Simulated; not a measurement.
**WS2 (layers cut from the bulk crystal): band gap by G0W0 on PBE**

How far does one-shot GW move the PBE gap of WS2 (layers cut from the bulk crystal)?

Program: an electronic-structure code. Level of theory: PBE, then G0W0 on it, plane waves, PAW. Results are calculated unless marked as measured.

## Step 1: The structure

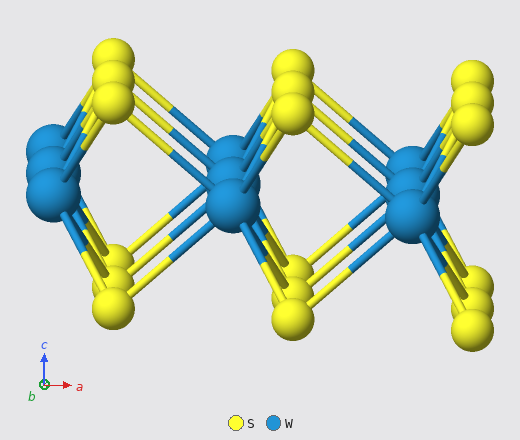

Start, viewed nearly edge on; sulfur yellow, tungsten blue. 3×3×1 cells are drawn.

The cell holds 3 atoms: 2 S and 1 W. Cell: a = 3.160 Å, b = 3.160 Å, c = 29.500 Å, α = 90.0°, β = 90.0°, γ = 120.0°. It derives from WS2. Vacuum lies along c.

The structure was relaxed with PBE-D3(BJ). The runs that relaxed it are not among those shown. Spin-orbit coupling is left out unless a step names it. The Coulomb interaction is cut off across the vacuum.

## Step 2: The PBE band structure

Levels along a band path and on the mesh show where this functional puts the band edges.

This step: DFT, PBE, plane waves, PAW; PAW set soft_1.

Input file input.yaml:

```yaml
crystal:
  lattice:
    - [3.1596916238, 0.0, 0.0]
    - [-1.5798458119, 2.7363732143, 0.0]
    - [0.0, 0.0, 29.5]
  atoms:
    - { symbol: S, position: [0.6666666667, 0.3333333333, 0.4465721937] }
    - { symbol: W, position: [0.3333333333, 0.6666666667, 0.5] }
    - { symbol: S, position: [0.6666666667, 0.3333333333, 0.5534278063] }
  periodic: [true, true, false]
kpoints:
  mp_grid: { grid: [9, 9, 1] }
  band_path:
    path:
      - [0, 0, 0]
      - [0.5, 0, 0]
      - [0.3333333333333, 0.3333333333333, 0]
      - [0, 0, 0]
    npoints: 10
hamiltonian:
  xc: pbe
  pseudopotentials: { kind: paw, paw: { folder: soft_1 } }
scf:
  occupations: { method: fermi_dirac, width: 0.02 }
  n_extra_bands: 5
output:
  eigenvalues: true
  write_density: true
  write_potential: true
  elf: true
  volumetric_format: npy
```

Launch:

```bash
> dft run input.yaml --threads 2 --pin off --max-ram 73728MiB --backend cuda --events-out ev --progress --plain --runs-dir out --devices 1 --max-vram 13GiB
```

Numbers of over 12 decimals in the logs are rounded to 6 here.

Output:

```text
scf.n_extra_bands = 5 over 13 filled bands (N_el = 26.0): the run solves 18 bands
GPUs: using 1 of 1 available (devices: 1).
Engine: dft, x86_64-unknown-linux-gnu
Pseudopotentials: kind: paw
Pseudopotential: S, paw, valence charge 6, recommended cutoff 420 eV (normal), soft_1/S.paw
Pseudopotential: W, paw, valence charge 14, recommended cutoff 420 eV (normal), soft_1/W.paw
Functional definition: PBE
  parameter kappa = 0.804
  parameter beta = 0.066725
  exchange = pbe_x(kappa = kappa, mu = beta*pi^2/3)
  correlation = pbe_c(beta = beta)
device memory: the entry about to start is reckoned to put 1.6 GiB on a device that reports 71.2 GiB free (of which the cap on the GPU budget leaves the run 13.0 GiB)
GPU FFT provider: cuFFT
GPU libraries: cuBLAS 13.8.2, cuFFT 12.4.0, cuSOLVER 12.3.4
Crystal: 3 atoms, lattice volume = 255.060 Å³
Basis set: ecut = 420 eV, 4935 PW (Γ)
Bands: 18, of which v1, the nominal top of the filled ones, is band 13 counted from 1 (12 counted from 0)
Symmetry: 12 space group operations
Space group: P-6m2 (ITA 187), of the structure as read, at distance tolerance 6.3e-5 Å
k-points: 12 of 81 (time reversal used)
Non-local potential: S, projectors of the file, l = 0: 2, l = 1: 2, l = 2: 1
Non-local potential: W, projectors of the file, l = 0: 3, l = 1: 2, l = 2: 2, l = 3: 1
PAW form: soft (Blöchl's): semilocal exchange-correlation on the pseudo side does not see the compensation charge
PAW one-centre angular grid: S, 110 points (default); XC on 64 Gauss nodes
PAW one-centre angular grid: W, 590 points (default); XC on 64 Gauss nodes
Initial density: superposition of atomic densities (neutral atoms: chi_scale 0, normalization atom)
Initial wavefunctions: pseudopotential atomic-orbital guess
GPU buffer pool allocated for 115200 grid points (all kernels)
GPU transforms: local potential and band sums: pruned to the plane-wave sphere, on 24×24×200
Functional: x = pbe(κ = 0.804, μ = 0.219515), c = pbe(β = 0.066725)
SCF iter   1: F=—  HF=-12192.943647 eV  |F-HF|=—  |Δ(HF+E_count)|=         —  Δρ=2.16e-2  dr2=1.36e0  ethr=3.10e-3  ⟨swp⟩=19.8  Hψ=2609  notcnv=0
preconditioner: auto → none  [insulator: Δε(μ)=1.923 eV  Ē_g=9.702 eV  σ=0.020 eV  W_gap=1.00  n_scr=16 (ndim 8)  ℏωp=9.9 eV  f_vac=0.756  D(μ)=0.00/eV (n_scr^D=0)  ε∞_Penn≈2.0]
SCF iter   2: F=—  HF=-12192.563585 eV  |F-HF|=—  |Δ(HF+E_count)|=   3.80e-1  Δρ=9.20e-3  dr2=2.28e-1  ethr=3.10e-3  ⟨swp⟩=4.5  Hψ=653  notcnv=0  defer=12
SCF iter   3: F=—  HF=-12192.589959 eV  |F-HF|=—  |Δ(HF+E_count)|=   2.64e-2  Δρ=7.48e-3  dr2=4.08e-1  ethr=8.76e-4  ⟨swp⟩=4.3  Hψ=519  notcnv=0  defer=12
SCF iter   4: F=—  HF=-12192.526316 eV  |F-HF|=—  |Δ(HF+E_count)|=   6.36e-2  Δρ=3.42e-3  dr2=2.04e-2  ethr=8.76e-4  ⟨swp⟩=3.5  Hψ=446  notcnv=0  defer=12
SCF iter   5: F=—  HF=-12192.526101 eV  |F-HF|=—  |Δ(HF+E_count)|=   2.16e-4  Δρ=6.35e-4  dr2=1.94e-3  ethr=7.86e-5  ⟨swp⟩=3.5  Hψ=455  notcnv=0  defer=12
SCF iter   6: F=—  HF=-12192.525891 eV  |F-HF|=—  |Δ(HF+E_count)|=   2.09e-4  Δρ=2.47e-4  dr2=1.10e-4  ethr=7.45e-6  ⟨swp⟩=2.8  Hψ=395  notcnv=0  defer=12
SCF iter   7: F=—  HF=-12192.525845 eV  |F-HF|=—  |Δ(HF+E_count)|=   4.61e-5  Δρ=7.07e-5  dr2=3.07e-5  ethr=4.23e-7  ⟨swp⟩=3.8  Hψ=500  notcnv=0  defer=12
SCF iter   8: F=—  HF=-12192.525971 eV  |F-HF|=—  |Δ(HF+E_count)|=   1.25e-4  Δρ=2.18e-5  dr2=2.99e-6  ethr=1.18e-7  ⟨swp⟩=3.1  Hψ=372  notcnv=0  defer=12
SCF iter   9: F=-12192.525970 eV  HF=-12192.525970 eV  |F-HF|=7.61e-8  |Δ(HF+E_count)|=   5.26e-7  Δρ=4.85e-6  dr2=9.02e-8  ethr=3.85e-10  ⟨swp⟩=16.2  Hψ=1482  notcnv=0
SCF 1 converged in 9 iterations: F = -12192.525970 eV  dr2 = 9.02e-8
  greatest PAW one-centre occupation: 0.999 electrons in one spin orbital (limit 2), on the W atom at site 1 (counted from 0), in its partial waves of l = 0
device memory: the entry about to start is reckoned to put 1.6 GiB on a device that reports 65.4 GiB free (of which the cap on the GPU budget leaves the run 13.0 GiB)
NSCF: frozen V_eff on 31 k-points, pencils in batches of 32, up to order 80
WARN: The output density's exchange-correlation potential varies sharply where the density is thin. Do not read a vacuum level from v_tot or v_xc, or from such a field of the output density. On a cell that repeats whose density bears no net charge and no dipole along the vacuum's axis use v_es (v_loc + v_h of the components); under efield.dipole_correction with no amplitude use v_es + v_field, which holds any externa [...]
SCF converged after 9 iterations
Free energy (F): -12192.525970 eV
Harris-Foulkes:  -12192.525970 eV  (|F-HF|=7.61e-8)
Internal energy: -12192.525970 eV  (E = F + TS)
E sigma→0 (E₀):  -12192.525970 eV
Fermi energy:    -4.725506 eV
--- Per-component energies (eV) ---
  E_band       = -622.091715
  E_kinetic    = 634.159860
  E_local      = -43532.024067  (includes V_loc(G=0)·N_el)
  E_nonlocal   = 43.788459
  E_hartree    = 21405.270715
  E_xc         = -445.877981
  E_vxc        = -397.318762  (∫ρ·V_xc dr)
  E_paw        = -9794.686430  (= ΣΔE_a)
  E_vpaw       = -181.245435  (= ΣTr[D̂ρ^β])
  E_aug_tail   = 0.000155  (compensation charges beyond the density's cutoff)
  E_ewald      = 19496.843319
  E_smearing   = -0.000000  (= −TS)
  E_closure    = -0.000000  (closes the sum)
  Σ components = -12192.525970   (vs F -12192.525970, Δ=0.00e0)
--- Band table (eV; the first three rows and the last of 12) ---
  k-point 0: bands = [... 9 lower, -7.8798, -7.2534, -7.2534, -5.8176, -2.7463, -2.7463, -2.6148, -2.6148, ... 1 higher]
  k-point 1: bands = [... 9 lower, -8.2987, -7.5651, -7.0600, -5.9176, -3.0750, -2.8804, -2.7884, -2.3824, ... 1 higher]
  k-point 2: bands = [... 9 lower, -8.1894, -7.7856, -7.2773, -6.4191, -3.4318, -3.0670, -2.6310, -1.6886, ... 1 higher]
  k-point 11: bands = [... 9 lower, -9.5819, -8.9741, -8.1157, -5.6854, -3.7656, -2.3916, -1.6130, -0.0453, ... 1 higher]
```

Run time: 11 s. Hardware: 1 × NVIDIA H100 80GB HBM3 (shared by 6 runs) with 2 threads of AMD EPYC 7R13 (Zen 3), shared host; peak memory 0.96 GiB.

The column dr2 measures how far the density is from self-consistency, as an energy; F and HF (Harris–Foulkes) agree once it is small.

Numbers from this step:

```yaml
filled_bands: 13
gap: 1.920 eV
valence_top_at: K
conduction_bottom_at: K
least_direct_gap: 1.920 eV
cell_height: 29.5 Å
thickness_between_outer_atoms: 3.152 Å
ionisation_potential_top_face: 5.685 eV
electron_affinity_top_face: 3.766 eV
```

Over mesh and path the gap is 1.920 eV, direct, at k = (0.333, 0.333, 0.000). The program's warnings for this run: xc potential rough in thin density.

The electronic bands at the labelled points (eV, zero at the top of the highest nominally filled band):

| point | band 10 | band 11 | band 12 | band 13 | band 14 | band 15 | band 16 | band 17 |
| --- | --- | --- | --- | --- | --- | --- | --- | --- |
| Γ | -2.19 | -1.57 | -1.57 | -0.13 | 2.94 | 2.94 | 3.07 | 3.07 |
| M | -3.40 | -2.19 | -1.22 | -0.95 | 2.95 | 3.37 | 4.05 | 4.75 |
| K | -3.90 | -3.29 | -2.43 | 0.00 | 1.92 | 3.29 | 4.07 | 5.64 |
| Γ | -2.19 | -1.57 | -1.57 | -0.13 | 2.94 | 2.94 | 3.07 | 3.07 |

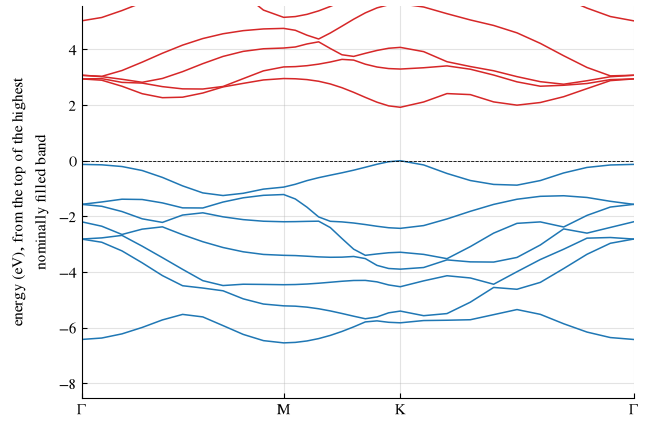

Electronic bands along the path; lines of filled and empty bands in two colours.

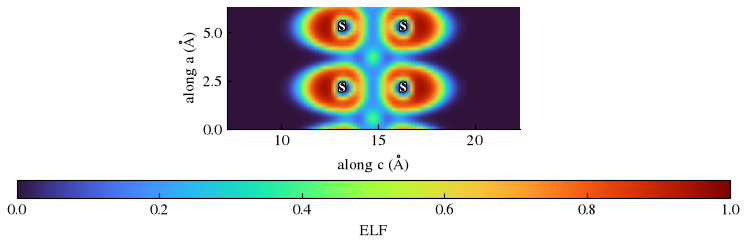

ELF in the ca plane at fractional y = 0.333, with atoms of S within 0.2 Å of it. It is the smooth field of the valence electrons, not physical close to the nuclei. The far vacuum is left out of the map.

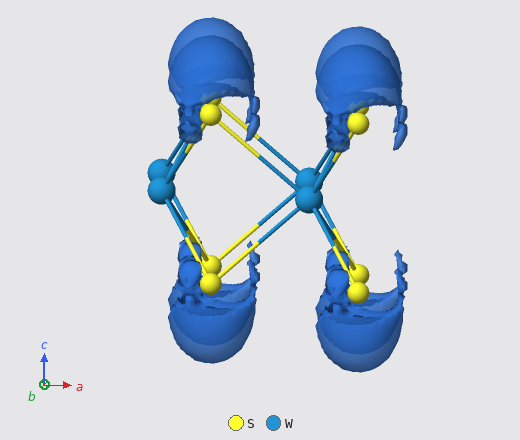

Surface of ELF = 0.85. 2×2×1 cells are drawn.

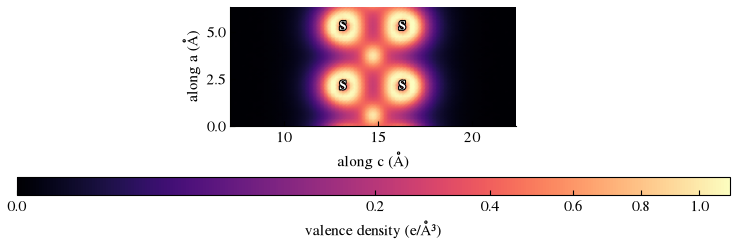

Valence density in the ca plane at fractional y = 0.333, with atoms of S within 0.2 Å of it. It is the smooth field of the valence electrons, not physical close to the nuclei. The colour scale is stretched toward low values. The far vacuum is left out of the map.

## Step 3: One-shot GW

G0W0 replaces the xc potential by a self-energy built once from the orbitals of the start. Levels are corrected in the window of bands that the input names, at points of the mesh.

This step: G0W0 on PBE, plane waves, PAW; PAW set soft_1.

input.yaml, the sections that differ from step 2:

```yaml
kpoints:
  mp_grid: { grid: [9, 9, 1] }
scf:
  occupations: { method: fixed }
  convergence: { dr2_threshold: 1.0e-10 }
gw:
  n_empty_bands: 339
  ecut_chi: 70.0
  qp_bands: [v2, c2]
  qp_kpoints: band_edges
  screening: { model: contour_deformation }
# crystal, hamiltonian: as in step 2
# output: removed
```

Output:

```text
GPUs: using 1 of 1 available (devices: 1).
[...]
GPU FFT provider: cuFFT
GPU libraries: cuBLAS 13.8.2, cuFFT 12.4.0, cuSOLVER 12.3.4
Crystal: 3 atoms, lattice volume = 255.060 Å³
Basis set: ecut = 420 eV, 4935 PW (Γ)
Bands: 17, of which v1, the nominal top of the filled ones, is band 13 counted from 1 (12 counted from 0)
Symmetry: 12 space group operations
[...]
k-points: 12 of 81 (time reversal used)
[...]
GPU buffer pool allocated for 115200 grid points (all kernels)
[...]
SCF iter   1: F=—  HF=-12192.942532 eV  |F-HF|=—  |Δ(HF+E_count)|=         —  Δρ=2.15e-2  dr2=1.36e0  ethr=3.10e-3  ⟨swp⟩=7.8  Hψ=1484  notcnv=0  defer=17
[...]
SCF iter  12: F=-12192.525970 eV  HF=-12192.525970 eV  |F-HF|=3.64e-12  |Δ(HF+E_count)|=  3.80e-10  Δρ=8.44e-8  dr2=2.16e-11  ethr=1.00e-12  ⟨swp⟩=12.0  Hψ=1663  notcnv=0
SCF 1 converged in 12 iterations: F = -12192.525970 eV  dr2 = 2.16e-11
[...]
NSCF: frozen V_eff on 12 k-points, pencils in batches of 32, up to order 68
the band table was solved once the SCF had ended and its energy, with any forces and stress, was formed, with the checks that follow a solve (1952 applications of the Hamiltonian). They found nothing against the state; the energy, forces and stress were not computed again (output.eigenvalues in the input reference)
[...]
NSCF: frozen V_eff on 12 k-points
G₀W₀ screening: q 1/12
[... further progress lines ...]
[...]
SCF converged after 12 iterations
Free energy (F): -12192.525970 eV
[...]
Internal energy: -12192.525970 eV  (E = F + TS)
E sigma→0 (E₀):  -12192.525970 eV
Fermi energy:    -5.685149 eV
[...]
--- Band table (eV; the first three rows and the last of 12) ---
  k-point 0: bands = [... 9 lower, -7.8795, -7.2531, -7.2531, -5.8174, -2.7460, -2.7460, -2.6145, -2.6145]
  k-point 1: bands = [... 9 lower, -8.2984, -7.5648, -7.0597, -5.9174, -3.0747, -2.8801, -2.7881, -2.3822]
  k-point 2: bands = [... 9 lower, -8.1891, -7.7853, -7.2769, -6.4189, -3.4316, -3.0667, -2.6307, -1.6883]
  k-point 11: bands = [... 9 lower, -9.5816, -8.9738, -8.1155, -5.6851, -3.7654, -2.3914, -1.6128, -0.0451]
--- G₀W₀: contour deformation, 6 samples at zero and on the imaginary axis and 3 off it, 81 q-points, 339 empty bands' worth ---
  eigenvalues of the whole cell's RPA ε∞ on this k-mesh (on a slab, of 1 + 4πα/V) = 1.1677, 3.6207, 3.6207; static W/v taken at q = 0 is 0.490893
  gw.qp_kpoints: band_edges: 10 of 12 stored k-points solved, in 1 pass; an edge of the gap read off the rows below is read off those points alone
    valence top: of the k-points left out ik 8 came nearest to being solved in a further pass, in band 13 (counted from 1, as in the quasiparticle table): it holds the edge there only if its correction is more favourable than any solved in that band by at least 0.578 eV; those differ by 0.174 eV
    conduction bottom: of the k-points left out ik 7 came nearest to being solved in a further pass, in band 14 (counted from 1, as in the quasiparticle table): it holds the edge there only if its correction is more favourable than any solved in that band by at least 0.550 eV; those differ by 0.152 eV
    ik  band        ε_KS         Σx   Σc(E_QP)       V_xc       Z   E_QP_lin       E_QP  E_QP is
     0    12     -7.2531   -20.2135     1.6940   -18.3076  0.7373    -7.4661    -7.4651  root
     0    13     -5.8174   -18.1773     0.8771   -17.0576  0.7412    -6.0612    -6.0600  root
     0    14     -2.7460   -13.6910    -3.8851   -18.3336  0.7409    -1.9732    -1.9885  root
     0    15     -2.7460   -13.6910    -3.8851   -18.3336  0.7409    -1.9732    -1.9885  root
     1    12     -7.0597   -18.7594     2.0886   -16.2950  0.7380    -7.4388    -7.4354  root
     1    13     -5.9174   -18.5674     0.9460   -17.3941  0.7396    -6.1457    -6.1447  root
     1    14     -3.0747   -13.1495    -3.5973   -17.3976  0.7380    -2.4125    -2.4240  root
     1    15     -2.8801   -13.6185    -3.9269   -18.2931  0.7464    -2.1181    -2.1325  root
     2    12     -7.2769   -18.2572     2.3993   -15.4066  0.7315    -7.7337    -7.7282  root
     2    13     -6.4189   -18.9758     1.1838   -17.5711  0.7344    -6.6408    -6.6397  root
     2    14     -3.4316   -12.7979    -3.5472   -16.9503  0.7452    -2.8172    -2.8263  root
     2    15     -3.0667   -14.4398    -3.7073   -18.8435  0.7337    -2.3570    -2.3702  root
     3    12     -7.2351   -19.5397     2.1269   -17.1091  0.7328    -7.5412    -7.5388  root
     3    13     -6.9261   -18.5843     1.4229   -16.8946  0.7307    -7.1948    -7.1929  root
     3    14     -3.1033   -13.5779    -3.8545   -18.0725  0.7381    -2.4518    -2.4633  root
     3    15     -3.0672   -15.3963    -3.9652   -20.0805  0.7328    -2.3338    -2.3483  root
     4    12     -6.9354   -19.0723     2.1041   -16.6435  0.7371    -7.2626    -7.2601  root
     4    13     -6.7210   -18.1319     1.4950   -16.3004  0.7390    -7.0602    -7.0575  root
     4    14     -2.7946   -16.5222    -4.3204   -21.5904  0.7264    -2.0295    -2.0469  root
     4    15     -2.4846   -14.7948    -4.3366   -19.8048  0.7225    -1.7945    -1.8112  root
     5    12     -6.9415   -18.5893     2.2301   -15.9511  0.7378    -7.3537    -7.3496  root
     5    13     -6.2144   -19.0485     1.0987   -17.7375  0.7361    -6.4277    -6.4268  root
     5    14     -3.4633   -12.8879    -3.4678   -16.9714  0.7447    -2.8384    -2.8477  root
     5    15     -3.0074   -14.0047    -3.7370   -18.4246  0.7345    -2.3117    -2.3246  root
     6    12     -7.1930   -18.7508     2.4032   -15.9267  0.7317    -7.6186    -7.6140  root
     6    13     -6.6151   -19.3854     1.3189   -17.8546  0.7323    -6.8280    -6.8270  root
     6    14     -3.6077   -13.2553    -3.5051   -17.3796  0.7464    -2.9795    -2.9885  root
     6    15     -2.8760   -14.7366    -4.0466   -19.4785  0.7308    -2.1661    -2.1807  root
     9    12     -7.4151   -19.0690     2.5369   -16.1140  0.7263    -7.8381    -7.8333  root
     9    13     -6.4555   -19.2775     1.1956   -17.8805  0.7348    -6.6577    -6.6568  root
     9    14     -3.3963   -13.5212    -3.5219   -17.6509  0.7450    -2.7795    -2.7886  root
     9    15     -2.4624   -16.2573    -4.5410   -21.5400  0.7185    -1.6999    -1.7207  root
    10    12     -7.8654   -19.4076     2.7146   -16.2789  0.7153    -8.2851    -8.2795  root
    10    13     -6.0678   -18.7877     0.8332   -17.7604  0.7415    -6.2626    -6.2619  root
    10    14     -3.2676   -15.7411    -3.6621   -20.0722  0.7373    -2.5873    -2.5987  root
    10    15     -2.1892   -12.4888    -4.2410   -17.4597  0.7391    -1.4432    -1.4593  root
    11    12     -8.1155   -19.8636     2.8254   -16.6436  0.7062    -8.5156    -8.5100  root
    11    13     -5.6851   -18.8194     0.5074   -18.1494  0.7446    -5.8481    -5.8477  root
    11    14     -3.7654   -15.8388    -3.4053   -19.9091  0.7453    -3.0910    -3.1005  root
    11    15     -2.3914   -12.1305    -4.1599   -17.0045  0.7429    -1.6627    -1.6772  root
```

Run time: 49 s. Hardware: 1 × NVIDIA H100 80GB HBM3 (shared by 6 runs) with 2 threads; peak memory 1.7 GiB; 63 s of CPU time.

This step gave:

- bands summed: 352
- plane waves in the screening matrix: 329
- q-points in the mesh: 81
- G0W0 gap over the corrected points: 2.747 eV
- k of the valence top: 0.3333, 0.3333, 0
- k of the conduction bottom: 0.3333, 0.3333, 0
- starting gap on the mesh: 1.920 eV
- Z at the valence top: 0.7446
- Z at the conduction bottom: 0.7453
- least direct G0W0 gap over the corrected points: 2.747 eV

Over 10 of 12 irreducible mesh points the G0W0 gap is 2.747 eV, direct, at k = (0.333, 0.333, 0.000). The PBE gap of this run on the mesh is 1.920 eV. The two states that bound the G0W0 gap lie that far apart at the start, so the correction of the gap is 2.747 − 1.920 = +0.827 eV.

Labels follow the order of the start: v1 is the top filled band, c1 the lowest empty one; levels that stay degenerate share a row, the window can cut a multiplet, doubted levels are not marked in this list, bands outside the window were not corrected, and the list may be a part of the corrected levels. The levels before and after the correction (eV, zero at the valence-band top of each column):

|  | conduction bottom | valence top |
| --- | --- | --- |
| Kohn-Sham | 1.92 | 0.00 |
| G0W0 | 2.75 | 0.00 |

|  | level | occupation | energy (eV) |
| --- | --- | --- | --- |
| Kohn-Sham | (0.333 0.333 0) v2 | 2 | -2.430 |
| Kohn-Sham | (0.333 0.333 0) v1 | 2 | 0.000 |
| Kohn-Sham | (0.333 0.333 0) c1 | 0 | 1.920 |
| Kohn-Sham | (0.333 0.333 0) c2 | 0 | 3.294 |
| G0W0 | (0.333 0.333 0) v2 | 2 | -2.662 |
| G0W0 | (0.333 0.333 0) v1 | 2 | 0.000 |
| G0W0 | (0.333 0.333 0) c1 | 0 | 2.747 |
| G0W0 | (0.333 0.333 0) c2 | 0 | 4.170 |

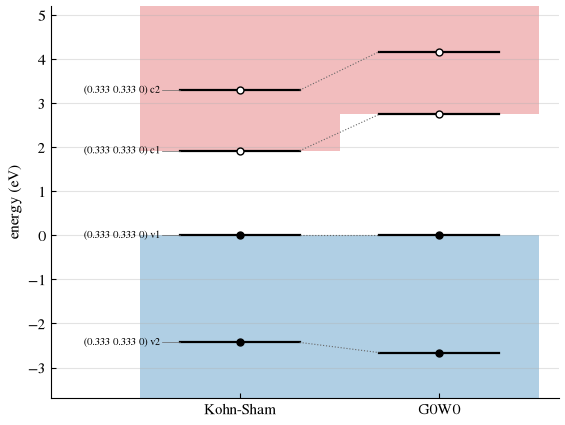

Levels before and after the correction. Shaded: valence and conduction bands. Filled marks are occupied levels, open marks empty ones.

The parts of the quasiparticle energy for the two states that bound the G0W0 gap, in eV on the run's own scale (QP = start + Σx + Σc − Vxc, with Σc at the quasiparticle energy):

| edge | k | band | start | Σx | Σc | Vxc | Z | QP |
| --- | --- | --- | --- | --- | --- | --- | --- | --- |
| valence top | (0.333, 0.333, 0.000) | 13 | −5.685 | −18.819 | 0.507 | −18.149 | 0.745 | −5.848 |
| conduction bottom | (0.333, 0.333, 0.000) | 14 | −3.765 | −15.839 | −3.405 | −19.909 | 0.745 | −3.100 |

[end of part 1 of 2]

[Paths, hosts, dates, memory and timing lines, banners, echoed tables and standing remarks are left out of the program output.]

[Logs are printed without paths, hosts, clocks, repeated set-up lines and the standing remarks that a program may print on its own settings, such as how far it seeks lower states.]

[Runs of the session that timed out or met a known fault of the program may be left out.]

[Cells called generated may have been cut or substituted from an entry of the Crystallography Open Database or the Materials Project.]

[Hosts, paths, dates, database ids (printed as entryN), source tags and the programs' standing remarks are cut or masked in the printed files.]
